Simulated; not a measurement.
# Ti_Mg (0) in a 54-atom cell of MgO (Fm-3m), part 2 of 2

One charge state (0) of a substitutional impurity in MgO (Fm-3m), run in a cell of 54 host atoms with 1 Mg taken out and 1 Ti put in.

Plane-wave PAW DFT, r2SCAN; relaxation and single points of a defect supercell.

So far: Starting point; Relaxation, r2SCAN.

**3. Single point on the relaxed structure**

Level of this step: plane-wave PAW DFT, r2SCAN; single point of a neutral defect supercell on the structure relaxed with r2SCAN; PAW set soft_1.

Defect states can disperse in a cell of this size, so the energy is taken again at a 2×2×2 shifted mesh, on the relaxed structure. This run also reports how far each state near the gap is spread, and the spin density at the nuclei.

The sampling is now a 2×2×2 shifted mesh.

Input file q0_M2.point/input.yaml:

```yaml
crystal:
  checkpoint: "../q0_M2.relax.run"
  host: checkpoint
basis:
  ecutwfc: 500
  xc_grid: 2
hamiltonian:
  xc: r2scan
  pseudopotentials: { kind: paw, paw: { folder: soft_1 } }
kpoints:
  mp_grid: { grid: [2, 2, 2], shift: [0.5, 0.5, 0.5] }
magnetization:
  spin_polarized: true
  initial_magnetization: 2
  spin_locking: { lock_magnetization: hard }
scf:
  occupations: { method: fermi_dirac, width: 0.01 }
  max_iter: 80
output:
  forces: true
  eigenvalues: true
  charged_corrections:
    epsilon: 3.24
    static_epsilon: 10.37
    defect_position: [0.666667, 0.666667, 0.333333]
  eigenstates: { localisation: true }
  populations: true
  efg: {}
  band_densities: [{ bands: [v1, v1] }, { bands: [c1, c1] }]
  write_density: true
  write_potential: true
  volumetric_format: npy
checkpoint:
  read: "../q0_M2.relax.run"
  write: "../q0_M2.point.run"
  compress: false
  write_wavefunctions: false
  write_every: 100000
```

Started as:

```console
dft run input.yaml --threads 4 --pin off --max-ram 15073MiB --backend cpu --events-out ev --progress --plain --runs-dir out
```

Numbers of over 12 decimals in the logs are rounded to 6 here.

The program printed:

```text
[...]
crystal.checkpoint: the structure is that of <dir>, a `relax` run, at its step 6: its result, under r2scan at a charge of 0 e; 54 atoms read, 1 with a starting moment; crystal.structure_sha256 for this input is
[...]
Crystal: 54 atoms, lattice volume = 502.776 Å³
Basis set: ecut = 500 eV, 12675 PW (Γ), exchange–correlation on 144×144×144 points (8 copies of the dense FFT grid, shifted against one another)
Bands: 272, of which v1, the nominal top of the filled ones, is band 217 counted from 1 (216 counted from 0)
Symmetry: 1 space group operations
[...]
k-points: 4 of 8 (time reversal used)
[...]
Stability of the state it starts from, as read at its close in the collinear treatment: not read, because the mixer in use, unlike msr1, does not test its closes by its own steps (another_mixer); its run was given moments
Starting moments: Σ|m| = 2 μB on 1 of 54 sites; this step starts from the density that it was given
[...]
SCF iter   8: F=-68030.812679 eV  HF=-68030.812679 eV  |F-HF|=8.40e-9  |Δ(HF+E_count)|=   1.43e-7  Δρ=2.20e-6 (↑2.09e-6 ↓2.20e-6)  dr2=5.38e-8  dr2_τ=1.16e-9  dr2_m=8.05e-10  M=2.000 μB ∫|m|=2.079 μB  ethr=2.30e-11  ⟨swp⟩=8.8  Hψ=13569  notcnv=0
SCF 1 converged in 8 iterations: F = -68030.812679 eV  dr2 = 5.38e-8
[...]
this state was not tested for a lower state beside it, because the mixer in use, unlike msr1, does not test its closes by its own steps (another_mixer; see scf.mixing.algorithm and scf.lower_state_search)
SCF converged after 8 iterations
Magnetization: 2.0000 μB (218.0000 up, 216.0000 down)
Absolute magnetization: 2.0817 μB (∫|ρ↑−ρ↓|, with the PAW one-centre terms)
[...]
Per-site moments (μB) at R_I (Å): [(2.920502985836603e-6, 0.849179), (0.00067509, 0.866137), (2.3889514823738358e-6, 0.867115), [... 51 left out ...]
Free energy (F): -68030.812679 eV
[...]
Internal energy: -68030.812679 eV  (E = F + TS)
E sigma→0 (E₀):  -68030.812679 eV
Fermi energy:    13.120278 (↑ 13.120278, ↓ 10.936773) eV
[...]
--- Forces (eV/Å), atoms counted from 1 ---
  atom   1  Mg    -0.00337090     0.00489414    -0.00606194
  atom   2  O     -0.00021493    -0.00064828     0.00697377
  [... 6 atoms left out ...]
  atom   9  Mg     0.00198065    -0.00569651     0.01714612
  [... 3 atoms left out ...]
  atom  13  Mg     0.00446388     0.01217766    -0.00703407
  [... 14 atoms left out ...]
  atom  28  O     -0.02816172    -0.01209656    -0.03892277
  [... 3 atoms left out ...]
  atom  32  O     -0.02054237    -0.03648839    -0.01095193
  [... 1 atom left out ...]
  atom  34  O      0.02768897     0.02247641     0.02889576
  [... 2 atoms left out ...]
  atom  37  Mg    -0.00453278     0.00133482    -0.00097346
  [... 6 atoms left out ...]
  atom  44  O     -0.02691593    -0.02301222    -0.02953095
  [... 1 atom left out ...]
  atom  46  O      0.02145004     0.03552600     0.01015286
  [... 3 atoms left out ...]
  atom  50  O      0.02894372     0.01141140     0.03747035
  atom  51  Ti     0.00022522    -0.00046506    -0.00065787
  [... 3 atoms left out ...]
  max |Σ_I F_I| component: 3.35e-2 eV/Å
--- PAW observables at the nuclei: V_zz in 10²¹ V/m², potentials from the cell's mean, atoms counted from 1 ---
  [... 16 lines on atoms farther from the defect left out ...]
  atom   9  Mg V_zz =    +0.116766   η = 0.3805   by run symmetry: allowed
            electrostatic potential = -1105.760587 V   contact ρ = 7811.503355 e/Å³   contact ρ_s (e/Å³): all electrons -0.006573, valence -0.006258
  [... 6 lines on atoms farther from the defect left out ...]
  atom  13  Mg V_zz =    +0.116479   η = 0.3750   by run symmetry: allowed
[...]
atom  28  O  V_zz =    -0.584746   η = 0.7058   by run symmetry: allowed
[...]
atom  32  O  V_zz =    -0.572582   η = 0.6642   by run symmetry: allowed
[...]
atom  34  O  V_zz =    -0.570914   η = 0.6736   by run symmetry: allowed
[...]
atom  37  Mg V_zz =    +0.113925   η = 0.4023   by run symmetry: allowed
[...]
atom  44  O  V_zz =    -0.571197   η = 0.6683   by run symmetry: allowed
[...]
atom  46  O  V_zz =    -0.573250   η = 0.6613   by run symmetry: allowed
[...]
atom  50  O  V_zz =    -0.585763   η = 0.6990   by run symmetry: allowed
[...]
atom  51  Ti V_zz =    +5.743041   η = 0.0408   by run symmetry: allowed
[...]
--- Band table (eV; the first three rows and the last of 8) ---
[...]
[... further k-points left out ...]
--- Löwdin populations: 54 sites ---
  site symbol       q [e]    m [muB]
     0     Mg      8.4351    -0.0000
     1      O      7.4249     0.0002
  [... 6 atoms left out ...]
     8     Mg      8.4306     0.0004
  [... 3 atoms left out ...]
    12     Mg      8.4306     0.0004
  [... 14 atoms left out ...]
    27      O      7.3203     0.0121
  [... 3 atoms left out ...]
    31      O      7.3209     0.0124
  [... 1 atom left out ...]
    33      O      7.3207     0.0122
  [... 2 atoms left out ...]
    36     Mg      8.4307     0.0004
  [... 6 atoms left out ...]
    43      O      7.3207     0.0122
  [... 1 atom left out ...]
    45      O      7.3209     0.0124
  [... 3 atoms left out ...]
    49      O      7.3204     0.0121
    50     Ti     11.2271     1.8797
  [... 3 atoms left out ...]
  spilling = 0.008437 (of n_electrons = 434.000000)
--- Band densities, each state counted as filled ---
  window                                       electrons  max residual (eV)  cut levels
  bands: [v1, v1]                    1.000000 + 1.000000             2.6e-5           0
  bands: [c1, c1]                    1.000000 + 1.000000             2.1e-5           0
```

The job ended after 2.6 min (4 threads of Intel Xeon Platinum 8259CL at 2.50GHz (Skylake/Cascade Lake), shared host; peak memory 3.9 GiB).

Under r2SCAN at a 2×2×2 shifted mesh the largest force component on this structure is 0.04 eV/Å.

States next to the filling edge at the first k-point, on the run's own zero (eigenstates.tsv). The participation number counts the atoms that a state is spread over, of 54; bands count from 0.

```
spin  band  energy (eV)  occupation  participation  largest share on  share
down   210        7.326        1.00           25.8               O10   0.05
down   211        7.419        1.00           31.4               O12   0.04
down   212        7.502        1.00           30.1               O24   0.04
down   213        7.502        1.00           30.0               O26   0.04
down   214        7.814        1.00           30.2               O24   0.04
down   215        7.814        1.00           30.2               O12   0.04
down   216       14.053        0.00           53.8               O26   0.02
down   217       14.450        0.00            2.0              Ti51   0.71
down   218       15.395        0.00            2.2              Ti51   0.67
down   219       15.398        0.00            2.2              Ti51   0.67
down   220       15.994        0.00           53.2               O20   0.02
  up   212        7.490        1.00           29.7               O24   0.05
  up   213        7.491        1.00           29.5               O26   0.04
  up   214        7.804        1.00           30.0               O24   0.04
  up   215        7.804        1.00           30.0               O12   0.04
  up   216       12.588        1.00            1.7              Ti51   0.77
  up   217       12.591        1.00            1.7              Ti51   0.77
  up   218       13.588        0.00            1.7              Ti51   0.75
  up   219       14.012        0.00           53.8               O26   0.02
  up   220       15.946        0.00           53.3                O6   0.02
  up   221       16.076        0.00            2.1              Ti51   0.68
  up   222       16.089        0.00            2.1              Ti51   0.68
```

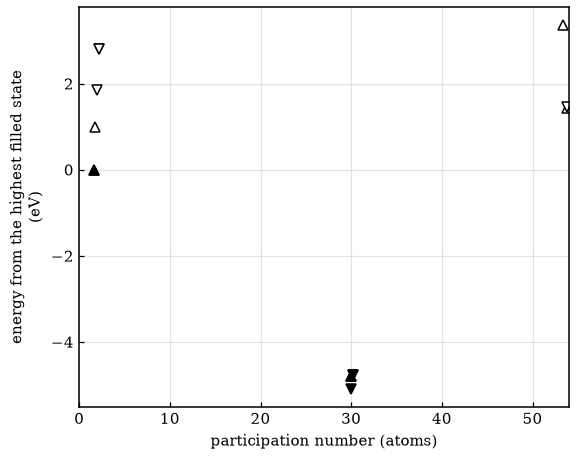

States next to the filling edge at the first k-point: energy against spread. Filled marks are occupied, open marks empty; triangles up and down are the spins.

Under r2SCAN at the first k-point of a 2×2×2 shifted mesh, the highest filled state is spin up, spread over 2 of 54 atoms, and the lowest empty one, 1.00 eV above it, is spin up, spread over 2 of 54 atoms.

Valence electrons by atom (Löwdin), nearest atoms first, with the excess over far atoms of the same element, which can also hold differences between inequivalent host sites (the log counts sites from 0):

| atom | distance from the centre (Å) | electrons | excess |
| --- | --- | --- | --- |
| Ti51 | 0.01 | 11.227 | - |
| O50 | 2.15 | 7.320 | -0.105 |
| O44 | 2.15 | 7.321 | -0.104 |
| O46 | 2.15 | 7.321 | -0.104 |
| O32 | 2.16 | 7.321 | -0.104 |
| O28 | 2.16 | 7.320 | -0.105 |
| O34 | 2.16 | 7.321 | -0.104 |
| Mg13 | 2.98 | 8.431 | -0.005 |

The largest moments in the atoms' spheres: Ti51 1.31, O32 0.02, O46 0.02, O34 0.02, O44 0.02, O28 0.02 μB.

Contact couplings A = (2/3) μ0 ge μB gN μN ρs / (2S h), for each element's most abundant magnetic isotope:

```
atom  isotope  distance from the centre (Å)  contact spin density (e/Å³)  A (MHz)
Ti51     47Ti                          0.01                        -1.31     24.4
 O34      17O                          2.16                       0.0318     -1.4
 O44      17O                          2.15                       0.0317     -1.4
 O32      17O                          2.16                       0.0314     -1.4
 O46      17O                          2.15                       0.0314     -1.4
 O28      17O                          2.16                       0.0314     -1.4
 O50      17O                          2.15                       0.0313     -1.4
  O2      17O                          4.70                       0.0158     -0.7
  O4      17O                          4.70                       0.0158     -0.7
 O42      17O                          4.70                       0.0156     -0.7
```

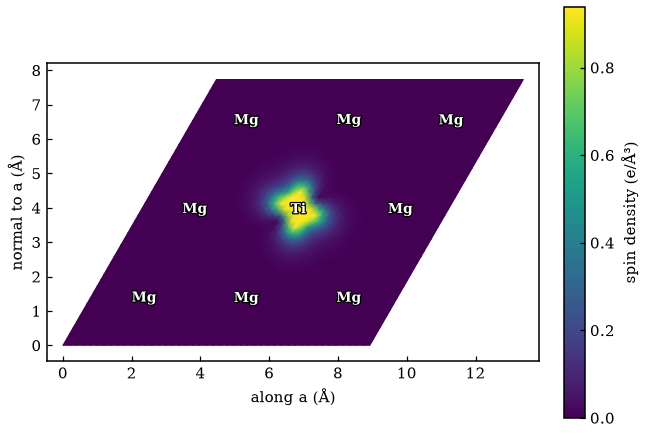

Spin density in the ac plane at fractional y = 0.667, through the centre, with atoms of Mg and Ti within 0.45 Å of it.

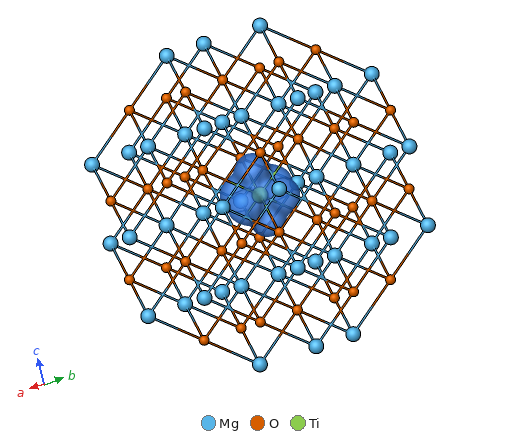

Surface of spin density = 0.081 e/Å³, which holds about 70 % of the integral of its size. Atoms within 5.5 Å of the centre are drawn.

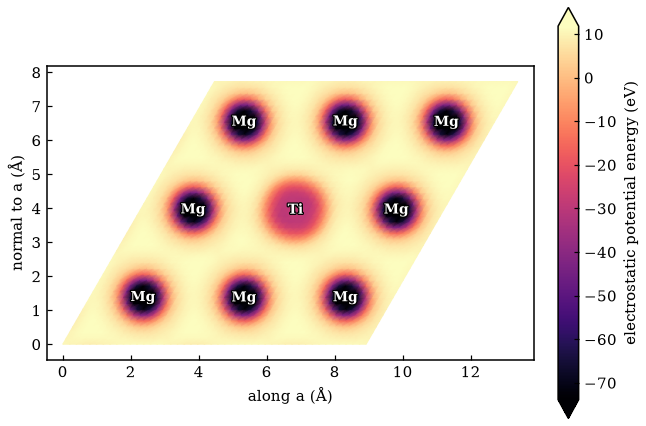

Electrostatic potential energy in the ac plane at fractional y = 0.667, through the centre, with atoms of Mg and Ti within 0.45 Å of it. With pseudopotentials it is smooth inside the atoms' cores, unlike the true potential.

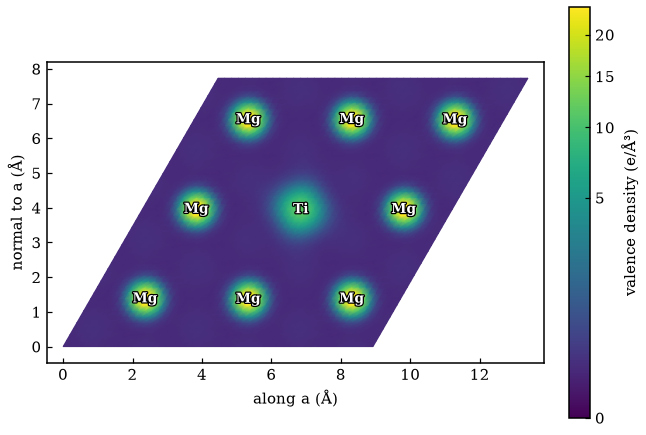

Valence density in the ac plane at fractional y = 0.667, through the centre, with atoms of Mg and Ti within 0.45 Å of it. It is the smooth field of the valence electrons, not physical close to the nuclei. The colour scale is stretched toward low values.

From the caveats of place-levels on the r2SCAN run of this state at a 2×2×2 shifted mesh, each cut to its opening words:

- charge 0 (2 μB): its alignment with the host at atomic sites is doubtful: the cell is too small to show whether the defect's potential has decayed: take a larger one
- charge 0 (2 μB): flagged: stability check not made

**4. What came out**

```yaml
charge: 0
total_moment: 2.00 μB, locked in the input
energy_gained_in_the_first_finished_relaxation_of_this_state_as_set_up: 0.95 eV, from the randomly displaced start
largest_displacement_from_the_ideal_sites: 0.05 Å
neighbours_of_ti51: O 2.16, O 2.16, O 2.16, O 2.16, O 2.16, O 2.16 Å
move_of_ti51_off_its_site: 0.00 Å
highest_filled_state_at_the_first_k_point: spin up, spread over 2 of 54 atoms
lowest_empty_state_at_the_first_k_point: 1.00 eV above it, spin up, spread over 2 of 54 atoms
largest_moment_in_an_atom_s_sphere: 1.31 μB on Ti51
largest_contact_hyperfine_coupling: 24 MHz (47Ti, Ti51)
```

**Reading.** At charge 0 the cell relaxes by 0.95 eV from its start (a figure that depends in part on that start) in its first finished relaxation; after the last one (r2SCAN) atoms stand up to 0.05 Å from the ideal sites; at the first k-point the highest filled state is spread over 2 of 54 atoms and the lowest empty one lies 1.00 eV above it. place-levels (r2SCAN) holds charge 0 at 2 μB (lowest) and 0 μB (1.39 eV over the lowest), and puts (+1/0) at 4.22 eV and (0/−1) at 5.68 eV (with band filling) above the valence top, with a gap of 5.68 eV. The energy fell by 0.953 eV from the randomly displaced start; against the sites as typed, O46 ends farthest off, by 0.05 Å, once the mean shift is taken out. What this leaves open: the images are only 8.9 Å apart; r2SCAN makes the gap too small and tends to spread out bound carriers.

[Logs are printed without paths, hosts, clocks, repeated set-up lines and the standing remarks that a program may print on its own settings, such as how far it seeks lower states.]

[Hosts, paths, dates, database ids (printed as entryN), source tags and the programs' standing remarks are cut or masked in the printed files.]

[A defect's name tells the site on which it was built; relaxed atoms can leave that site.]

[For some hosts the program warned that the k-mesh of the response run may be too coarse for force constants and the static dielectric constant; such warnings are not shown here.]
